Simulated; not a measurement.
# C_Si (site 1) in SiC (P6_3mc), charge 0

How does the lattice of SiC (P6_3mc) respond to C_Si (site 1) at charge 0, and which states lie at the filling edge? The model is a cell of 108 host atoms with 1 Si taken out and 1 C put in.

Method: plane-wave PAW DFT, r2SCAN; relaxation and single points of a defect supercell.

## (1) The structure

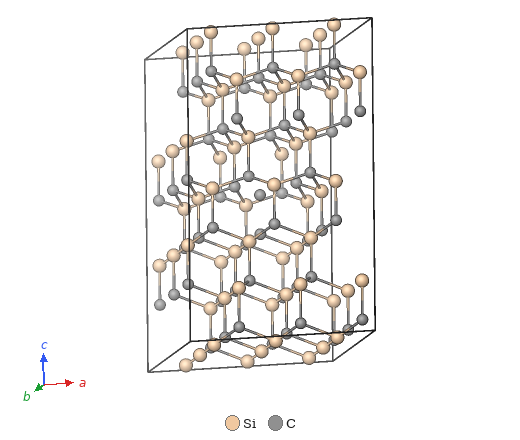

The starting structure, seen slightly off an axis (silicon light orange, carbon grey). Some periodic images of atoms are drawn too.

The cell holds 108 atoms: 53 Si and 55 C. Cell: a = 9.236 Å, b = 9.236 Å, c = 15.108 Å, α = 90.0°, β = 90.0°, γ = 120.0°. It derives from SiC (space group P6_3mc). Nearest the centre at fractional (0.667, 0.667, 0.500): C101 at 0.00 Å, C71 at 1.89 Å, C107 at 1.89 Å, C59 at 1.89 Å, C104 at 1.89 Å, Si77 at 3.08 Å, Si53 at 3.08 Å, Si5 at 3.08 Å.

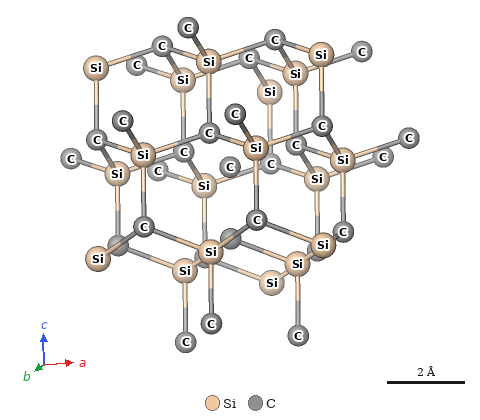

The atoms within 5 Å of the centre.

Known beforehand: the electronic dielectric constant, (7.09, 7.09, 7.35), and the static one, (10.43, 10.43, 10.95), computed on the host (DFPT, PBEsol, on the r2SCAN cell), and a cell off the functional's own equilibrium shifts the ionic part.

The cell's shortest repeat is 9.2 Å.

## (2) Geometry, r2SCAN

Random displacements of about 0.05 Å break the site symmetry at the start, so that the relaxation can reach a distorted minimum if there is one. Forces are taken at one point at (¼, ¼, ¼).

Contents of q0.relax/input.yaml:

```yaml
crystal:
  lattice:
    - [3.07866498, 0.0, 0.0]
    - [-1.53933249, 2.66620208, 0.0]
    - [0.0, 0.0, 15.1078644]
  atoms:
    - { symbol: Si, position: [0.33333333, 0.66666667, 0.8329854] }
    - { symbol: Si, position: [0.66666667, 0.33333333, 0.3329854] }
    - { symbol: Si, position: [0.66666667, 0.33333333, 0.66650102] }
    - { symbol: Si, position: [0.33333333, 0.66666667, 0.16650102] }
    - { symbol: Si, position: [0.0, 0.0, 0.49972248] }
    - { symbol: Si, position: [0.0, 0.0, 0.99972248] }
    - { symbol: C, position: [0.0, 0.0, 0.87436694] }
    - { symbol: C, position: [0.0, 0.0, 0.37436694] }
    - { symbol: C, position: [0.33333333, 0.66666667, 0.70799668] }
    - { symbol: C, position: [0.66666667, 0.33333333, 0.20799668] }
    - { symbol: C, position: [0.66666667, 0.33333333, 0.54152848] }
    - { symbol: C, position: [0.33333333, 0.66666667, 0.04152848] }
  supercell: [3, 3, 1]
  defects: [{ substitution: { at: 100, symbol: C } }]
basis:
  ecutwfc: 500
  xc_grid: 2
hamiltonian:
  xc: r2scan
  pseudopotentials: { kind: paw, paw: { folder: soft_1 } }
kpoints:
  mp_grid: { grid: [1, 1, 1], shift: [0.25, 0.25, 0.25] }
scf:
  occupations: { method: fixed }
  max_iter: 60
output:
  forces: true
  charged_corrections:
    epsilon: [7.09, 7.09, 7.35]
    static_epsilon: [10.43, 10.43, 10.95]
relax:
  f_tol: 0.02
  max_steps: 80
  random_displacement: { amplitude: 0.05, seed: 2836 }
checkpoint:
  write: "../q0.relax.run"
  compress: false
  write_wavefunctions: true
  write_every: 100000
```

Run with:

```sh
$ dft run input.yaml --threads 4 --pin off --max-ram 15073MiB --backend cpu --events-out ev --progress --plain --runs-dir out
```

Numbers of over 12 decimals in the logs are rounded to 6 here.

The log of the run:

```text
[... repeated set-up lines and file paths are left out, and long positions are rounded to six places ...]
Engine: dft, aarch64-unknown-linux-gnu
Pseudopotentials: kind: paw
Pseudopotential: Si, paw, valence charge 4, recommended cutoff 500 eV (meta_gga), soft_1/Si.paw
Pseudopotential: C, paw, valence charge 4, recommended cutoff 500 eV (meta_gga), soft_1/C.paw
Functional definition: r2SCAN
  parameter k0 = 0.174
  parameter k1 = 0.065
  parameter a1 = 4.9479
  exchange = r2scan_x(k0 = k0, k1 = k1, a1 = a1)
  correlation = r2scan_c
Crystal: 108 atoms, lattice volume = 1116.095 Å³
Basis set: ecut = 500 eV, 28399 PW (Γ), exchange–correlation on 144×144×240 points (8 copies of the dense FFT grid, shifted against one another)
Bands: 324, of which v1, the nominal top of the filled ones, is band 216 counted from 1 (215 counted from 0)
Symmetry: 1 space group operations
k-points: 1
Non-local potential: Si, projectors of the file, l = 0: 2, l = 1: 2, l = 2: 1
Non-local potential: C, projectors of the file, l = 0: 2, l = 1: 2, l = 2: 1
PAW form: soft (Blöchl's): semilocal exchange-correlation on the pseudo side does not see the compensation charge
PAW frozen core: Si, regenerated for the run's functional (the file was generated under x = pbe(κ = 0.804, μ = 0.219515), c = pbe(β = 0.066725))
PAW frozen core: C, regenerated for the run's functional (the file was generated under x = pbe(κ = 0.804, μ = 0.219515), c = pbe(β = 0.066725))
PAW one-centre angular grid: Si, 302 points (default); XC on 160 Gauss nodes
PAW one-centre angular grid: C, 302 points (default); XC on 219 of its mesh's 2255 points in the sphere
Initial density: superposition of atomic densities (chi_scale 0.1, normalization cell, long waves kept (reshape's long-wave potential 0.27 eV rms))
Initial wavefunctions: pseudopotential atomic-orbital guess
Functional: x = r2scan, c = r2scan; τ floored in thin density (d = 2e-4 eV/Å³)
SCF iter   1: F=—  HF=-47798.533746 eV  |F-HF|=—  |Δ(HF+E_count)|=         —  Δρ=1.33e-1  dr2=2.44e2  dr2_τ=2.72e1  ethr=3.10e-3  ⟨swp⟩=5.0  Hψ=1107  notcnv=0  defer=106
preconditioner: auto → Resta (q_TF=auto, 2.329 Å⁻¹)  ε∞=3.9  [insulator: Δε(μ)=3.703 eV  Ē_g=13.620 eV  n_scr=244 (ndim 8)  ℏωp=23.1 eV  f_vac=0.000  ε∞_Penn≈3.9]
SCF iter   2: F=—  HF=-47738.346894 eV  |F-HF|=—  |Δ(HF+E_count)|=    6.02e1  Δρ=4.92e-2  dr2=2.50e1  dr2_τ=2.89e0  ethr=3.10e-3  ⟨swp⟩=3.0  Hψ=678  notcnv=0  defer=103
SCF iter   3: F=—  HF=-47739.828668 eV  |F-HF|=—  |Δ(HF+E_count)|=    1.48e0  Δρ=1.94e-2  dr2=2.90e0  dr2_τ=1.42e-1  ethr=3.10e-3  ⟨swp⟩=2.0  Hψ=427  notcnv=0  defer=104
SCF iter   4: F=—  HF=-47740.397123 eV  |F-HF|=—  |Δ(HF+E_count)|=   5.68e-1  Δρ=6.25e-3  dr2=5.97e-1  dr2_τ=7.69e-2  ethr=6.71e-4  ⟨swp⟩=3.0  Hψ=388  notcnv=0  defer=106
SCF iter   5: F=—  HF=-47740.305622 eV  |F-HF|=—  |Δ(HF+E_count)|=   9.15e-2  Δρ=1.13e-3  dr2=1.00e-2  dr2_τ=8.67e-4  ethr=1.38e-4  ⟨swp⟩=3.0  Hψ=426  notcnv=0  defer=106
SCF iter   6: F=—  HF=-47740.308292 eV  |F-HF|=—  |Δ(HF+E_count)|=   2.67e-3  Δρ=2.61e-4  dr2=8.06e-4  dr2_τ=5.05e-5  ethr=2.32e-6  ⟨swp⟩=2.0  Hψ=440  notcnv=0  defer=106
SCF iter   7: F=—  HF=-47740.308010 eV  |F-HF|=—  |Δ(HF+E_count)|=   2.81e-4  Δρ=6.63e-5  dr2=4.10e-5  dr2_τ=2.93e-6  ethr=1.87e-7  ⟨swp⟩=3.0  Hψ=540  notcnv=0  defer=106
SCF iter   8: F=-47740.308015 eV  HF=-47740.308017 eV  |F-HF|=2.30e-6  |Δ(HF+E_count)|=   7.29e-6  Δρ=1.74e-5  dr2=4.18e-6  dr2_τ=5.02e-7  ethr=2.31e-9  ⟨swp⟩=4.0  Hψ=922  notcnv=0
SCF 1 converged in 8 iterations: F = -47740.308015 eV  dr2 = 4.18e-6
  greatest PAW one-centre occupation: 0.668 electrons in one spin orbital (limit 2), on the C atom at site 34 (counted from 0), in its partial waves of l = 0
relax step   1: F+E_penalty+E_count = -47740.30801511 eV  Δ(F+E_penalty+E_count) = +0.000e0 eV  max|allowed force component| = 3.099e0 eV/Å  Δτ_max = 0.0000 Å  (8 SCF iters, dr2 threshold 1.00e-5 eV, accepted)
[... the SCF cycles and remarks between the steps are left out from here to the last step ...]
relax step   2: F+E_penalty+E_count = -47743.67211430 eV  Δ(F+E_penalty+E_count) = -3.364e0 eV  max|allowed force component| = 1.789e0 eV/Å  Δτ_max = 0.1741 Å  (6 SCF iters, dr2 threshold 1.00e-4 eV, accepted)
relax step   3: F+E_penalty+E_count = -47744.84286106 eV  Δ(F+E_penalty+E_count) = -1.171e0 eV  max|allowed force component| = 2.554e-1 eV/Å  Δτ_max = 0.1309 Å  (6 SCF iters, dr2 threshold 1.00e-4 eV, accepted)
relax step   4: F+E_penalty+E_count = -47744.85560298 eV  Δ(F+E_penalty+E_count) = -1.274e-2 eV  max|allowed force component| = 4.836e-2 eV/Å  Δτ_max = 0.0164 Å  (5 SCF iters, dr2 threshold 4.08e-6 eV, accepted)
relax step   5: F+E_penalty+E_count = -47744.85607163 eV  Δ(F+E_penalty+E_count) = -4.687e-4 eV  max|allowed force component| = 3.533e-2 eV/Å  Δτ_max = 0.0041 Å  (6 SCF iters, accepted)
SCF iter   1: F=—  HF=-47744.857040 eV  |F-HF|=—  |Δ(HF+E_count)|=         —  Δρ=1.23e-4  dr2=5.22e-4  dr2_τ=1.80e-4  ethr=1.01e-6  ⟨swp⟩=5.0  Hψ=616  notcnv=0  defer=106
SCF iter   2: F=—  HF=-47744.856966 eV  |F-HF|=—  |Δ(HF+E_count)|=   7.44e-5  Δρ=6.16e-5  dr2=5.20e-5  dr2_τ=4.83e-7  ethr=1.21e-7  ⟨swp⟩=2.0  Hψ=336  notcnv=0  defer=104
SCF iter   3: F=—  HF=-47744.856509 eV  |F-HF|=—  |Δ(HF+E_count)|=   4.57e-4  Δρ=1.71e-5  dr2=2.43e-6  dr2_τ=6.97e-8  ethr=1.20e-8  ⟨swp⟩=2.0  Hψ=383  notcnv=0  defer=103
SCF iter   4: F=—  HF=-47744.856509 eV  |F-HF|=—  |Δ(HF+E_count)|=   1.54e-7  Δρ=3.89e-6  dr2=1.98e-7  dr2_τ=1.85e-8  ethr=5.63e-10  ⟨swp⟩=2.0  Hψ=437  notcnv=0  defer=103
SCF iter   5: F=-47744.856509 eV  HF=-47744.856509 eV  |F-HF|=2.35e-9  |Δ(HF+E_count)|=   7.15e-9  Δρ=1.19e-6  dr2=1.35e-8  dr2_τ=1.61e-9  ethr=2.31e-11  ⟨swp⟩=4.0  Hψ=922  notcnv=0
SCF 6 converged in 5 iterations: F = -47744.856509 eV  dr2 = 1.35e-8
relax step   6: F+E_penalty+E_count = -47744.85650890 eV  Δ(F+E_penalty+E_count) = -4.373e-4 eV  max|allowed force component| = 2.059e-3 eV/Å  Δτ_max = 0.0012 Å  (5 SCF iters, accepted)
NSCF: frozen V_eff on 1 k-points
the band table was solved once a step of the walk had ended and its energy, with any forces and stress, was formed, with the checks that follow a solve (1736 applications of the Hamiltonian). They found nothing against the state; [...]
iter 1 solved again at ethr=3.13e-12 eV; its pass at ethr=3.10e-3 eV (dr2=1.35e-8 eV) is discarded
SCF iter   1: F=—  HF=-47744.856509 eV  |F-HF|=—  |Δ(HF+E_count)|=         —  Δρ=1.19e-6  dr2=1.35e-8  dr2_τ=1.61e-9  ethr=3.13e-12  ⟨swp⟩=1.0  Hψ=900  notcnv=0
SCF iter   2: F=-47744.856509 eV  HF=-47744.856509 eV  |F-HF|=2.17e-9  |Δ(HF+E_count)|=   2.98e-9  Δρ=6.73e-7  dr2=3.92e-9  dr2_τ=1.33e-10  ethr=3.13e-12  ⟨swp⟩=3.0  Hψ=706  notcnv=0
SCF 7 converged in 2 iterations: F = -47744.856509 eV  dr2 = 3.92e-9
NSCF: frozen V_eff on 1 k-points
the band table was solved once a step of the walk had ended and its energy, with any forces and stress, was formed, with the checks that follow a solve (1046 applications of the Hamiltonian). They found nothing against the state; [...]
SCF converged after 2 iterations
Free energy (F): -47744.856509 eV
Harris-Foulkes:  -47744.856509 eV  (|F-HF|=2.17e-9)
Internal energy: -47744.856509 eV  (E = F + TS)
E sigma→0 (E₀):  -47744.856509 eV
Fermi energy:    9.065034 eV
--- Per-component energies (eV) ---
  E_band       = 1331.030169
  E_kinetic    = 7222.402057
  E_local      = -5229.266764  (includes V_loc(G=0)·N_el)
  E_nonlocal   = 2376.938279
  E_hartree    = 1765.763545
  E_xc         = -5460.691181
  E_vxc        = -6359.766510  (∫ρ·V_xc dr)
  E_paw        = -33054.616987  (= ΣΔE_a)
  E_vpaw       = -507.535512  (= ΣTr[D̂ρ^β])
  E_aug_tail   = 0.000793  (compensation charges beyond the density's cutoff)
  E_vtau       = 296.730731  (kinetic-family band-sum trace: ∫τ·v_τ [+ j·A + Jᵃ·Aᵃ] dr)
  E_ewald      = -15359.972732
  E_core_change = -5.413518  (= ΣΔE_core)
  E_smearing   = -0.000000  (= −TS)
  E_closure    = 0.000000  (closes the sum)
  Σ components = -47744.856509   (vs F -47744.856509, Δ=0.00e0)
--- Forces (eV/Å), atoms counted from 1 ---
  atom   1  Si     0.00010471     0.00002419    -0.00098225
  atom   2  Si    -0.00002482     0.00026780    -0.00019116
  [... 2 atoms left out ...]
  atom   5  Si     0.00039922    -0.00078351     0.00015645
  [... 47 atoms left out ...]
  atom  53  Si     0.00042289    -0.00078689    -0.00025684
  [... 5 atoms left out ...]
  atom  59  C     -0.00071255    -0.00081070    -0.00136747
  [... 5 atoms left out ...]
  atom  65  Si    -0.00018091    -0.00080521    -0.00065669
  [... 5 atoms left out ...]
  atom  71  C      0.00046241    -0.00000110    -0.00119138
  [... 5 atoms left out ...]
  atom  77  Si     0.00017756    -0.00101880    -0.00023425
  [... 11 atoms left out ...]
  atom  89  Si    -0.00060833     0.00037496    -0.00037655
  [... 11 atoms left out ...]
  atom 101  C      0.00098601    -0.00021520     0.00152484
  [... 2 atoms left out ...]
  atom 104  C     -0.00065729    -0.00016986     0.00008255
  [... 2 atoms left out ...]
  atom 107  C      0.00020732     0.00125693    -0.00114961
  [... 1 atom left out ...]
  max |Σ_I F_I| component: 5.78e-2 eV/Å
--- Band table (eV) ---
  k-point 0: bands = ["-6.6639", "-6.3371", "-6.1119", "-5.9901", [... 316 left out ...] "17.9749", "17.9955", "18.0258", "18.0617"]
--- Relaxed structure (6 steps of the walk, 6 accepted, 0 SCFs on fresh bases) ---
  F+E_penalty+E_count = -47744.85650890 eV   max|allowed force component| = 2.059e-3 eV/Å
  atoms:
    - { symbol: Si, position: [0.111166, 0.221483, 0.832985] }
    - { symbol: Si, position: [0.221227, 0.111443, 0.333387] }
    [... 2 atoms left out ...]
    - { symbol: Si, position: [-0.005511, -0.002626, 0.499195] }
    [... 47 atoms left out ...]
    - { symbol: Si, position: [0.335351, 0.338237, 0.499198] }
    [... 5 atoms left out ...]
    - { symbol: C, position: [0.566715, 0.467478, 0.537382] }
    [... 5 atoms left out ...]
    - { symbol: Si, position: [0.335328, 0.664857, 0.499173] }
    [... 5 atoms left out ...]
    - { symbol: C, position: [0.566218, 0.766518, 0.537339] }
    [... 5 atoms left out ...]
    - { symbol: Si, position: [0.667873, -0.002588, 0.499171] }
    [... 11 atoms left out ...]
    - { symbol: Si, position: [0.668039, 0.338518, 0.499166] }
    [... 11 atoms left out ...]
    - { symbol: C, position: [0.665781, 0.666959, 0.499946] }
    [... 2 atoms left out ...]
    - { symbol: C, position: [0.665606, 0.667104, 0.387900] }
    [... 2 atoms left out ...]
    - { symbol: C, position: [0.865274, 0.766048, 0.537373] }
    [... 1 atom left out ...]
```

Wall time 3 min (4 threads of Arm Neoverse V2, shared host); peak memory 3 GiB.

The steps of the relaxation:

| step | energy less that of the first step (eV) | largest force component (eV/Å) |
| --- | --- | --- |
| 1 | 0.0000 | 3.0989 |
| 2 | -3.3641 | 1.7886 |
| 3 | -4.5348 | 0.2554 |
| 4 | -4.5476 | 0.0484 |
| 5 | -4.5481 | 0.0353 |
| 6 | -4.5485 | 0.0021 |

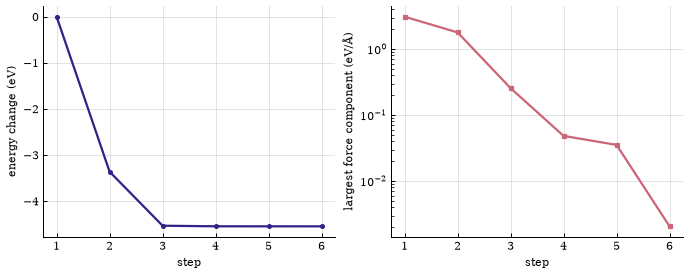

Energy and largest force along the relaxation.

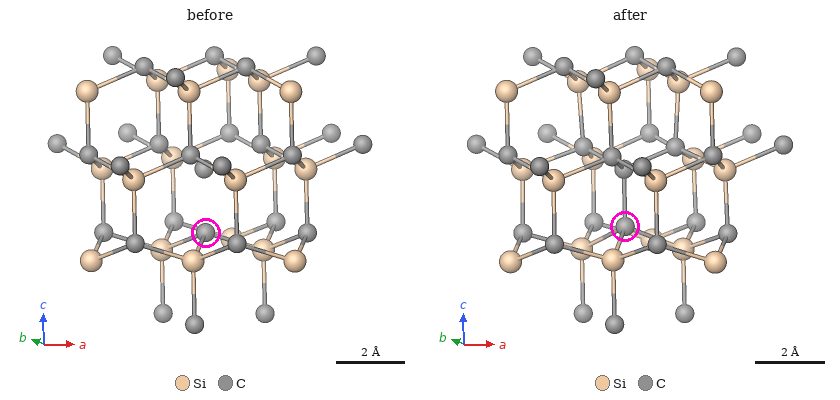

Before and after: the atoms that start within 5 Å of the centre. C104, which moves most, is ringed if it is among them.

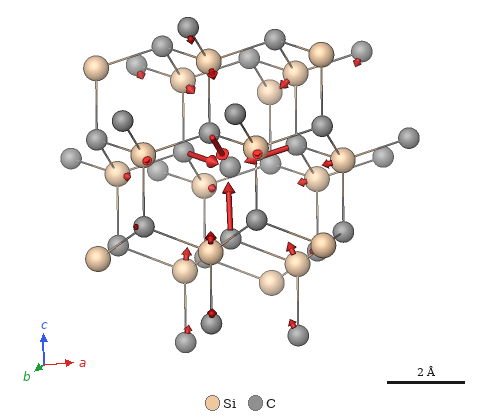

Displacements in the relaxation from the typed sites near the centre, exaggerated, the mean shift taken out; the longest in the cell stands for 0.20 Å.

The atoms that moved most (Å, from the sites as typed, ahead of the random displacement, the mean shift of all atoms taken out):

| atom | dx | dy | dz | length |
| --- | --- | --- | --- | --- |
| C104 | -0.009 | 0.005 | 0.203 | 0.203 |
| C59 | 0.000 | 0.186 | -0.065 | 0.197 |
| C107 | -0.161 | -0.092 | -0.065 | 0.196 |
| C71 | 0.153 | -0.088 | -0.065 | 0.188 |
| Si98 | -0.021 | -0.005 | 0.054 | 0.058 |
| Si50 | -0.006 | 0.020 | 0.054 | 0.058 |
| Si62 | 0.008 | -0.005 | 0.054 | 0.055 |
| Si99 | -0.032 | -0.020 | -0.036 | 0.052 |

The largest force component ends at 0.0021 eV/Å, within the tolerance of 0.02 eV/Å. The energy fell by 4.55 eV, counted from the randomly displaced start.

Neighbours of C101 at the end:

| atom | distance (Å) |
| --- | --- |
| C71 | 1.690 |
| C104 | 1.693 |
| C59 | 1.693 |
| C107 | 1.693 |
| Si63 | 3.027 |
| Si62 | 3.030 |
| Si98 | 3.030 |
| Si50 | 3.031 |
| Si99 | 3.034 |
| Si51 | 3.034 |
| Si65 | 3.042 |
| Si77 | 3.042 |
| Si5 | 3.044 |
| Si29 | 3.044 |
| Si89 | 3.044 |
| Si53 | 3.044 |

Among the atoms that came to bonding distance: C59–C101 1.69 Å (from 1.89); C71–C101 1.69 Å (from 1.89); C104–C101 1.69 Å (from 1.89).

(Part 1 of 2 ends here.)

[Logs are printed without paths, hosts, clocks, repeated set-up lines and the standing remarks that a program may print on its own settings, such as how far it seeks lower states.]

[Hosts, paths, dates, database ids (printed as entryN), source tags and the programs' standing remarks are cut or masked in the printed files.]

[A defect's name tells the site on which it was built; relaxed atoms can leave that site.]

[For some hosts the program warned that the k-mesh of the response run may be too coarse for force constants and the static dielectric constant; such warnings are not shown here.]
